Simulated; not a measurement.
# Atoms in Ag₃SI

Ag₃SI in the tetragonal space group P4mm; a = 4.425 Å and c = 5.583 Å. This is the relaxed structure, by PBEsol.

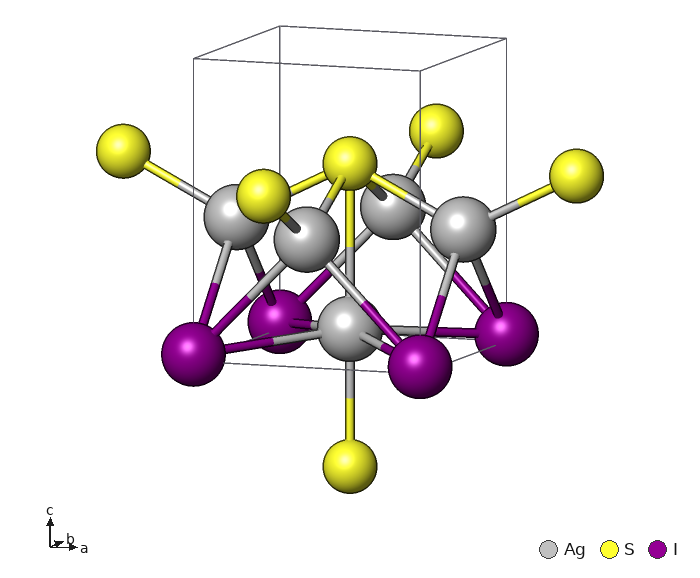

Thin lines mark the conventional cell. Atoms beyond the cell are drawn where they complete the neighbours of those inside.

Of the 3 Ag atoms in the cell, 2 have two S and two I neighbours, two at 2.47 Å and two at 3.14 Å. The other 1 has four I and two S neighbours, one at 2.54 Å and five at 3.05–3.14 Å, at the corners of a distorted octahedron. Each S is bound to six Ag. Each I is bound to eight Ag. Taken together, the bonds run through the whole crystal in three dimensions.

With 1 formula unit in a cell of 109.3 Å³ the density is 7.33 g/cm³.

The run (cell relaxation, PBEsol, Ag3SI, 5 atoms, k-mesh 10×10×8, cutoff 420 eV) took 52 s on 4 threads of Arm Neoverse V2, shared host.
